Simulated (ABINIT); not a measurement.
## Quasiparticle gap of GaS (P6_3/mmc) in ABINIT

Wanted: ground state, empty states, screening and self-energy for GaS (P6_3/mmc).

Program: ABINIT 10.8.3. Level of theory: PBE and many-body steps on it, plane waves. Results are calculated unless marked as measured.

**Experimental background.**

- Gap 3.05 eV: direct gap; 77 K; bulk crystal (earlier work) (quoted in “Vapor-liquid-solid growth of highly-mismatched semiconductor nanowires with high-fidelity van der Waals layer stacking”, 2022, arxiv:2211.03366).

- Gap 2.58 eV: indirect gap from Tauc plot; optical absorption, Tauc plot; 300 K; bulk crystal (layered crystal grown by chemical vapour transport with I2) (“Photoelectric Properties of GaS1−xSex (0 ≤ x ≤ 1) Layered Crystals”, 2024, pmc:11054839).

- Gap 2.52 eV: optical gap from photocurrent edge; photoconductivity spectroscopy; bulk crystal (thick flake, 300-350 nm, on Au electrodes) (“Growth and Liquid-Phase Exfoliation of GaSe1−xSx Crystals”, 2022, pmc:9605154).

## Step 1: Set-up

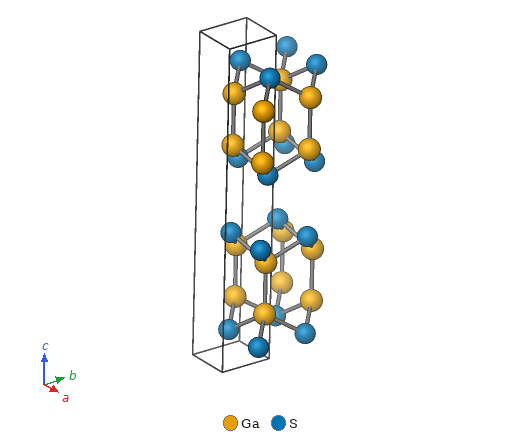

The starting structure, seen slightly off an axis (gallium orange, sulfur blue). 2×2×1 cells are drawn.

The cell and positions come from the Crystallography Open Database and are kept as given unless a step says otherwise.

## Step 2: Ground state

This step: ABINIT 10.8.3; DFT, PBE with spin-orbit coupling, plane waves, norm-conserving pseudopotentials.

The ground-state density comes first.

The input, run.abi:

```
acell 3*1.0 Angstrom
rprim 
  3.585000000019 -0.000000000004 0.000000000000
  -1.792500000006 3.104701072586 0.000000000000
  0.000000000000 0.000000000000 15.500000000000
ntypat 2
znucl 31 16
natom 8
typat 1 1 1 1 2 2 2 2
xred 
  0.333333333333 0.666666666667 0.170000000000
  0.666666666667 0.333333333333 0.670000000000
  0.333333333333 0.666666666667 0.330000000000
  0.666666666667 0.333333333333 0.830000000000
  0.333333333333 0.666666666667 0.600000000000
  0.666666666667 0.333333333333 0.100000000000
  0.333333333333 0.666666666667 0.900000000000
  0.666666666667 0.333333333333 0.400000000000
pp_dirpath "pseudos"
pseudos "Ga.upf, S.upf"
ecut 45
nspinor 2
ngkpt 6 6 1
nshiftk 1
shiftk 0 0 0
kptopt 1
chksymbreak 0
nband 124
occopt 1
tolvrs 1e-08
nstep 60
prtwf 0
optforces 0
optstress 0
indata_prefix "in"
outdata_prefix "out"
tmpdata_prefix "tmp"
```

Run with:

```bash
$ OMP_NUM_THREADS=1 mpirun -n 7 abinit run.abi > log
```

Numbers of over 12 decimals in the logs are rounded to 6 here.

Output:

```text
.Version 10.8.3 of ABINIT. v10.8.2 released Aug 2026.

 Symmetries : space group P6_3/m m c (#194); Bravais hP (primitive hexag.)
================================================================================
 Values of the parameters that define the memory need of the present run
     intxc =       0    ionmov =       0      iscf =       7    lmnmax =      14
     lnmax =      14     mgfft =     180  mpssoang =       5    mqgrid =    8846
     natom =       8  nloc_mem =       1    nspden =       1   nspinor =       2
    nsppol =       1      nsym =      24    n1xccc =    2501    ntypat =       2
    occopt =       1   xclevel =       2
-    mband =         124        mffmem =           1         mkmem =           1
       mpw =       16842          nfft =      364500          nkpt =           7
================================================================================
  Rough estimation (10% accuracy) of disk space for files :
================================================================================

--------------------------------------------------------------------------------
------------- Echo of variables that govern the present computation ------------
--------------------------------------------------------------------------------
 -outvars: echo values of preprocessed input variables --------
            acell      1.8897261259E+00  1.8897261259E+00  1.8897261259E+00 Bohr

      chksymbreak           0
             ecut      4.50000000E+01 Hartree
-          fftalg         312

              ixc     -101130
              kpt      0.00000000E+00  0.00000000E+00  0.00000000E+00
                       1.66666667E-01  0.00000000E+00  0.00000000E+00
                       3.33333333E-01  0.00000000E+00  0.00000000E+00
                       5.00000000E-01  0.00000000E+00  0.00000000E+00
                       1.66666667E-01  1.66666667E-01  0.00000000E+00
                       3.33333333E-01  1.66666667E-01  0.00000000E+00
                       3.33333333E-01  3.33333333E-01  0.00000000E+00
         kptrlatt        6    0    0      0    6    0      0    0    1
          kptrlen      2.92907550E+01
P           mkmem           1
            natom           8
            nband         124
            ngfft          45      45     180
             nkpt           7
          nspinor           2
            nstep          60
             nsym          24
           ntypat           2
              occ      1.000000  1.000000  1.000000  1.000000  1.000000  1.000000
                       1.000000  1.000000  1.000000  1.000000  1.000000  1.000000
                       1.000000  1.000000  1.000000  1.000000  1.000000  1.000000
                       1.000000  1.000000  1.000000  1.000000  1.000000  1.000000
                       1.000000  1.000000  1.000000  1.000000  1.000000  1.000000
                       1.000000  1.000000  1.000000  1.000000  1.000000  1.000000
                       1.000000  1.000000  1.000000  1.000000  1.000000  1.000000
                       1.000000  1.000000  1.000000  1.000000  1.000000  1.000000
                       1.000000  1.000000  1.000000  1.000000  1.000000  1.000000
   [... 10 further rows ...]
                       0.000000  0.000000  0.000000  0.000000  0.000000  0.000000
                       0.000000  0.000000  0.000000  0.000000
        optforces           0
        optstress           0
            prtwf           0
            rprim      3.5850000000E+00 -4.0000000000E-12  0.0000000000E+00
                      -1.7925000000E+00  3.1047010726E+00  0.0000000000E+00
                       0.0000000000E+00  0.0000000000E+00  1.5500000000E+01
          spgroup         194

           tolvrs      1.00000000E-08

             xred      3.3333333333E-01  6.6666666667E-01  1.7000000000E-01
                       6.6666666667E-01  3.3333333333E-01  6.7000000000E-01
                       3.3333333333E-01  6.6666666667E-01  3.3000000000E-01
[...]
znucl       31.00000   16.00000

================================================================================

 chkinp: Checking input parameters for consistency.

================================================================================
== DATASET  1 ==================================================================
-   mpi_nproc: 7, omp_nthreads: 1 (-1 if OMP is not activated)

--- !DatasetInfo
iteration_state: {dtset: 1, }
dimensions: {natom: 8, nkpt: 7, mband: 124, nsppol: 1, nspinor: 2, nspden: 1, mpw: 16842, }
cutoff_energies: {ecut:  45.0, pawecutdg:  -1.0, }
electrons: {nelect:   1.08000000E+02, charge:   0.00000000E+00, occopt:   1.00000000E+00, tsmear:   1.00000000E-02, }

 Real(R)+Recip(G) space primitive vectors, cartesian coordinates (Bohr,Bohr^-1):
 R(1)=  6.7746682  0.0000000  0.0000000  G(1)=  0.1476087  0.0852219  0.0000000
 R(2)= -3.3873341  5.8670347  0.0000000  G(2)=  0.0000000  0.1704439  0.0000000
 R(3)=  0.0000000  0.0000000 29.2907550  G(3)=  0.0000000  0.0000000  0.0341405
 Unit cell volume ucvol=  1.1642259E+03 bohr^3
 Angles (23,13,12)=  9.00000000E+01  9.00000000E+01  1.20000000E+02 degrees

 getcut: wavevector=  0.0000  0.0000  0.0000  ngfft=  45  45 180
         ecut(hartree)=     45.000   => boxcut(ratio)=   2.03503

--- Pseudopotential description ------------------------------------------------
[...]
tolerances: {tolvrs: 1.00E-08, }

     iter   Etot(hartree)      deltaE(h)  residm     vres2
 ETOT  1  -1011.3165041380    -1.011E+03 4.470E-01 1.140E+05
 ETOT  2  -1017.6777025522    -6.361E+00 1.089E-01 3.150E+05
 ETOT  3  -1035.1307500450    -1.745E+01 4.094E-02 2.485E+04
 ETOT  4  -1036.3357394625    -1.205E+00 2.494E-02 1.449E+04
 ETOT  5  -1036.8847755488    -5.490E-01 1.766E-02 6.972E+03
 ETOT  6  -1037.2142189584    -3.294E-01 1.036E-02 2.972E+03
 ETOT  7  -1037.3719363786    -1.577E-01 4.261E-03 8.626E+02
 ETOT  8  -1037.4337438239    -6.181E-02 5.109E-03 3.205E+01
 ETOT  9  -1037.4344677240    -7.239E-04 1.072E-03 7.129E+00
 ETOT 10  -1037.4350595158    -5.918E-04 1.320E-03 1.151E-03
 ETOT 11  -1037.4350599011    -3.853E-07 2.720E-04 2.598E-03
 ETOT 12  -1037.4350600436    -1.425E-07 1.590E-04 1.078E-04
 ETOT 13  -1037.4350600540    -1.036E-08 1.359E-04 4.554E-06
 ETOT 14  -1037.4350600542    -2.569E-10 8.188E-05 3.966E-08
 ETOT 15  -1037.4350600541     1.100E-10 9.414E-05 4.949E-09

 At SCF step   15       vres2   =  4.95E-09 < tolvrs=  1.00E-08 =>converged.

--- !ResultsGS
iteration_state: {dtset: 1, }
comment   : Summary of ground state results
lattice_vectors:
- [  6.7746682,  -0.0000000,   0.0000000, ]
- [ -3.3873341,   5.8670347,   0.0000000, ]
- [  0.0000000,   0.0000000,  29.2907550, ]
lattice_lengths: [   6.77467,    6.77467,   29.29075, ]
lattice_angles: [ 90.000,  90.000, 120.000, ] # degrees, (23, 13, 12)
lattice_volume:   1.1642259E+03
convergence: {deltae:  1.100E-10, res2:  4.949E-09, residm:  9.414E-05, diffor:  0.000E+00, }
etotal    :  -1.03743506E+03
entropy   :   0.00000000E+00
fermie    :   1.66626967E-01
cartesian_stress_tensor: null
pressure_GPa: null
xred      :
- [  3.3333E-01,   6.6667E-01,   1.7000E-01, Ga]
- [  6.6667E-01,   3.3333E-01,   6.7000E-01, Ga]
- [  3.3333E-01,   6.6667E-01,   3.3000E-01, Ga]
- [  6.6667E-01,   3.3333E-01,   8.3000E-01, Ga]
- [  3.3333E-01,   6.6667E-01,   6.0000E-01,  S]
- [  6.6667E-01,   3.3333E-01,   1.0000E-01,  S]
- [  3.3333E-01,   6.6667E-01,   9.0000E-01,  S]
- [  6.6667E-01,   3.3333E-01,   4.0000E-01,  S]
cartesian_forces: null
force_length_stats: {min: null, max: null, mean: null, }

 Integrated electronic density in atomic spheres:
 ------------------------------------------------
 Atom  Sphere_radius  Integrated_density
[...]
================================================================================

 ----iterations are completed or convergence reached----

 Mean square residual over all n,k,spin=   41.272E-08; max=  94.138E-06
 reduced coordinates (array xred) for    8 atoms
[...]
0.666666666667      0.333333333333      0.830000000000
       0.333333333333      0.666666666667      0.600000000000
       0.666666666667      0.333333333333      0.100000000000
       0.333333333333      0.666666666667      0.900000000000
       0.666666666667      0.333333333333      0.400000000000
 rms dE/dt=  0.0000E+00; max dE/dt=  0.0000E+00; dE/dt below (all hartree)
    1       0.000000000000      0.000000000000      0.000000000000
    2       0.000000000000      0.000000000000      0.000000000000
    3       0.000000000000      0.000000000000      0.000000000000
    4       0.000000000000      0.000000000000      0.000000000000
    5       0.000000000000      0.000000000000      0.000000000000
    6       0.000000000000      0.000000000000      0.000000000000
    7       0.000000000000      0.000000000000      0.000000000000
[...]
cartesian coordinates (angstrom) at end:
[...]
5      2.33e-12     2.069801     9.300000
    6      1.792500     1.034900     1.550000
    7      2.33e-12     2.069801    13.950000
    8      1.792500     1.034900     6.200000
 length scales=  1.889726125908  1.889726125908  1.889726125908 bohr
              =  1.000000000000  1.000000000000  1.000000000000 angstroms
 prteigrs : about to open file out_EIG
 Fermi (or HOMO) energy (hartree) =   0.16663   Average Vxc (hartree)=  -0.35160
 Eigenvalues (hartree) for nkpt=   7  k points:
 kpt#   1, nband=124, wtk=  0.02778, kpt=  0.0000  0.0000  0.0000 (reduced coord)
  -5.11779   -5.11779   -5.11779   -5.11779   -5.11775   -5.11775   -5.11775   -5.11775
  -3.39499   -3.39499   -3.39495   -3.39495   -3.39488   -3.39488   -3.39481   -3.39481
  -3.26227   -3.26227   -3.26224   -3.26224   -3.26222   -3.26222   -3.26219   -3.26219
  -3.26115   -3.26115   -3.26112   -3.26112   -3.26083   -3.26083   -3.26075   -3.26075
  -0.38894   -0.38894   -0.38880   -0.38880   -0.38785   -0.38785   -0.38783   -0.38783
  -0.38747   -0.38747   -0.38747   -0.38747   -0.38660   -0.38660   -0.38643   -0.38643
  -0.37220   -0.37220   -0.37218   -0.37218   -0.37216   -0.37216   -0.37204   -0.37204
  -0.37104   -0.37104   -0.37094   -0.37094   -0.37031   -0.37031   -0.36961   -0.36961
  -0.36945   -0.36945   -0.36941   -0.36941   -0.36620   -0.36620   -0.36596   -0.36596
  -0.35553   -0.35553   -0.34844   -0.34844   -0.34460   -0.34460   -0.33712   -0.33712
  -0.08863   -0.08863   -0.07180   -0.07180   -0.00428   -0.00428    0.03853    0.03853
   0.10549    0.10549    0.10810    0.10810    0.10830    0.10830    0.10946    0.10946
   0.11137    0.11137    0.11210    0.11210    0.11284    0.11284    0.11384    0.11384
   0.11549    0.11549    0.16663    0.16663    0.22698    0.22698    0.25273    0.25273
   0.27096    0.27096    0.27861    0.27861    0.33464    0.33464    0.33877    0.33877
   0.33945    0.33945    0.34379    0.34379
 prteigrs : prtvol=0 or 1, do not print more k-points.

--- !EnergyTerms
iteration_state     : {dtset: 1, }
comment             : Components of total free energy in Hartree
kinetic             :  4.96731145990769E+02
hartree             :  5.25111252569219E+02
xc                  : -1.16081239016669E+02
Ewald energy        : -3.98467321363981E+02
psp_core            :  1.14597086693621E+01
local_psp           : -1.32544662771261E+03
non_local_psp       : -2.30741979190205E+02
total_energy        : -1.03743506005411E+03
total_energy_eV     : -2.82300461242550E+04
band_energy         : -1.37012916556297E+02

== END DATASET(S) ==============================================================
================================================================================

 -outvars: echo values of variables after computation  --------
           etotal     -1.0374350601E+03
            nband         124
             nkpt           7
          spgroup         194
 [... the other variables as echoed above ...]

 Calculation completed.
```

The job ended after 16 min (7 MPI ranks of Intel Xeon 6975P-C (Granite Rapids), shared host; peak memory 1.7 GiB).

Numbers from this step:

```yaml
total_energy: -28230.0461 eV
gap: 1.579 eV
k_of_the_valence_top: 0, 0, 0
k_of_the_conduction_bottom: 0.5, 0, 0
least_direct_gap: 1.642 eV
```

The gap is indirect, with the least direct gap 0.06 eV higher.

## Step 3: Empty states on the mesh, 3×3×1 mesh, 294 bands

The sums over transitions need many empty states on a uniform mesh; this step solves for them.

Changes to run.abi since step 2:

```diff
@@ -22,3 +22,3 @@
 nspinor 2
-ngkpt 6 6 1
+ngkpt 3 3 1
 nshiftk 1
@@ -27,9 +27,10 @@
 chksymbreak 0
-nband 124
-occopt 1
-tolvrs 1e-08
+iscf -2
+irdden 1
+istwfk *1
+nband 294
+nbdbuf 26
+tolwfr 1e-09
 nstep 60
-prtwf 0
-optforces 0
-optstress 0
+prtvol 0
 indata_prefix "in"
```

Run with:

```bash
$ OMP_NUM_THREADS=2 mpirun -n 3 abinit run.abi > log
```

Output:

```text
.Version 10.8.3 of ABINIT. v10.8.2 released Aug 2026.

 Symmetries : space group P6_3/m m c (#194); Bravais hP (primitive hexag.)
[... echo of the input left out ...]
== DATASET  1 ==================================================================
-   mpi_nproc: 3, omp_nthreads: 2 (-1 if OMP is not activated)

--- !DatasetInfo
iteration_state: {dtset: 1, }
dimensions: {natom: 8, nkpt: 3, mband: 294, nsppol: 1, nspinor: 2, nspden: 1, mpw: 16842, }
cutoff_energies: {ecut:  45.0, pawecutdg:  -1.0, }
electrons: {nelect:   1.08000000E+02, charge:   0.00000000E+00, occopt:   1.00000000E+00, tsmear:   1.00000000E-02, }

 Real(R)+Recip(G) space primitive vectors, cartesian coordinates (Bohr,Bohr^-1):
 R(1)=  6.7746682  0.0000000  0.0000000  G(1)=  0.1476087  0.0852219  0.0000000
 R(2)= -3.3873341  5.8670347  0.0000000  G(2)=  0.0000000  0.1704439  0.0000000
 R(3)=  0.0000000  0.0000000 29.2907550  G(3)=  0.0000000  0.0000000  0.0341405
 Unit cell volume ucvol=  1.1642259E+03 bohr^3
 Angles (23,13,12)=  9.00000000E+01  9.00000000E+01  1.20000000E+02 degrees

 getcut: wavevector=  0.0000  0.0000  0.0000  ngfft=  45  45 180
         ecut(hartree)=     45.000   => boxcut(ratio)=   2.03503

--- Pseudopotential description ------------------------------------------------
- Ga Generated using ONCVPSP code by D. R. Hamann
- 31.00000  21.00000  180506                  znucl, zion, pspdat
12 -101130 2 -1 1926                          pspcod,pspxc,lmax,lloc,mmax
     nproj     2     3     2     0
     spin-orbit psp
        nprojso     4     3     0
  pspatm : epsatm=   21.86199699
         --- l  ekb(1:nproj) -->
             0   -1.217787    4.966043
             1   -5.676217   -1.349810   -0.000026
             2  -10.594497   -3.838259
  spin-orbit 1    0.211857    0.072172   -0.001103   -0.000023
  spin-orbit 2    0.017944    0.011148   -0.000068
 pspatm: atomic psp has been read  and splines computed

- S Generated using ONCVPSP code by D. R. Hamann
- 16.00000   6.00000  180416                  znucl, zion, pspdat
12 -101130 2 -1 1146                          pspcod,pspxc,lmax,lloc,mmax
     nproj     2     3     2     0
     spin-orbit psp
        nprojso     3     3     0
  pspatm : epsatm=    9.02154350
         --- l  ekb(1:nproj) -->
             0    0.574336    6.763597
             1    3.228904    0.888476    0.000329
[...]
spin-orbit 1    0.096764   -0.027776    0.009511
  spin-orbit 2    0.001615    0.000361   -0.000189
 pspatm: atomic psp has been read  and splines computed

--------------------------------------------------------------------------------

================================================================================
 prteigrs : about to open file out_EIG
 Non-SCF case, kpt    1 (  0.00000  0.00000  0.00000), residuals and eigenvalues=
  4.29E-10  5.16E-10  4.24E-10  5.17E-10  4.53E-10  6.14E-10  4.53E-10  5.62E-10
  1.41E-10  1.82E-10  1.35E-10  2.19E-10  2.06E-10  2.34E-10  1.70E-10  2.17E-10
  1.26E-10  2.03E-10  1.16E-10  1.87E-10  1.37E-10  1.78E-10  1.16E-10  1.65E-10
[...]
7.33E-06  2.47E-05  1.44E-04  3.01E-04  3.49E-05  8.59E-05
 -5.1178E+00 -5.1178E+00 -5.1178E+00 -5.1178E+00 -5.1178E+00 -5.1178E+00
 -5.1178E+00 -5.1178E+00 -3.3950E+00 -3.3950E+00 -3.3949E+00 -3.3949E+00
[...]
1.3671E+00  1.3678E+00  1.3686E+00  1.3703E+00  1.3789E+00  1.3800E+00
 prteigrs : prtvol=0 or 1, do not print more k-points.

--- !ResultsGS
iteration_state: {dtset: 1, }
comment   : Summary of ground state results
lattice_vectors:
- [  6.7746682,  -0.0000000,   0.0000000, ]
- [ -3.3873341,   5.8670347,   0.0000000, ]
- [  0.0000000,   0.0000000,  29.2907550, ]
lattice_lengths: [   6.77467,    6.77467,   29.29075, ]
lattice_angles: [ 90.000,  90.000, 120.000, ] # degrees, (23, 13, 12)
lattice_volume:   1.1642259E+03
convergence: {deltae:  0.000E+00, res2:  0.000E+00, residm:  9.998E-10, diffor:  0.000E+00, }
etotal    :  -1.03743506E+03
entropy   :   0.00000000E+00
fermie    :   1.66626967E-01
cartesian_stress_tensor: null
pressure_GPa: null
xred      :
- [  3.3333E-01,   6.6667E-01,   1.7000E-01, Ga]
- [  6.6667E-01,   3.3333E-01,   6.7000E-01, Ga]
- [  3.3333E-01,   6.6667E-01,   3.3000E-01, Ga]
- [  6.6667E-01,   3.3333E-01,   8.3000E-01, Ga]
- [  3.3333E-01,   6.6667E-01,   6.0000E-01,  S]
- [  6.6667E-01,   3.3333E-01,   1.0000E-01,  S]
- [  3.3333E-01,   6.6667E-01,   9.0000E-01,  S]
- [  6.6667E-01,   3.3333E-01,   4.0000E-01,  S]
cartesian_forces: null
force_length_stats: {min: null, max: null, mean: null, }

 Integrated electronic density in atomic spheres:
 ------------------------------------------------
 Atom  Sphere_radius  Integrated_density
[...]
================================================================================

 ----iterations are completed or convergence reached----

 Mean square residual over all n,k,spin=   45.329E-11; max=  99.977E-11
 reduced coordinates (array xred) for    8 atoms
[...]
0.333333333333      0.666666666667      0.900000000000
       0.666666666667      0.333333333333      0.400000000000

 cartesian coordinates (angstrom) at end:
    1      2.33e-12     2.069801     2.635000
[...]
7      2.33e-12     2.069801    13.950000
    8      1.792500     1.034900     6.200000
 length scales=  1.889726125908  1.889726125908  1.889726125908 bohr
              =  1.000000000000  1.000000000000  1.000000000000 angstroms
 prteigrs : about to open file out_EIG
 Eigenvalues (hartree) for nkpt=   3  k points:
 kpt#   1, nband=294, wtk=  0.11111, kpt=  0.0000  0.0000  0.0000 (reduced coord)
[...]
1.29025    1.29025    1.29223    1.29223    1.30150    1.30150    1.31996    1.31996
   1.34493    1.34495    1.34651    1.34653    1.35744    1.35768    1.35979    1.36021
   1.36709    1.36783    1.36863    1.37025    1.37895    1.37998
 prteigrs : prtvol=0 or 1, do not print more k-points.

== END DATASET(S) ==============================================================
================================================================================

 -outvars: echo values of variables after computation  --------
            nband         294
             nkpt           3
          spgroup         194
 [... the other variables as echoed above ...]

 Calculation completed.
```

Wall time 17 min (3 MPI ranks); peak memory 0.95 GiB; 75 min of CPU time.

This step gave:

- gap: 1.642 eV
- k of the valence top: 0, 0, 0
- k of the conduction bottom: 0, 0, 0
- least direct gap: 1.642 eV
- k points computed: 3
- lowest point of the top converged band, above the valence top: 28.62 eV

On this mesh the gap is 1.642 eV. The earlier step found 1.579 eV, so this mesh misses an edge.

(Continued in part 2 of 2.)

[Paths, hosts, dates, memory and timing lines, banners, echoed tables and standing remarks are left out of the program output.]

[Logs are printed without paths, hosts, clocks, repeated set-up lines and the standing remarks that a program may print on its own settings, such as how far it seeks lower states.]

[Runs of the session that timed out or met a known fault of the program may be left out.]

[Hosts, paths, dates, database ids (printed as entryN), source tags and the programs' standing remarks are cut or masked in the printed files.]

[G0W0 gaps are taken among the corrected bands and points alone; a level outside them can change the order at an edge.]

[Where the unnamed code stands beside ABINIT at settings called matched, ABINIT's density can come from a denser mesh and the files from another edition; pairs whose starting gaps differed by over 0.03 eV were left out, so agreement reads better than it is.]
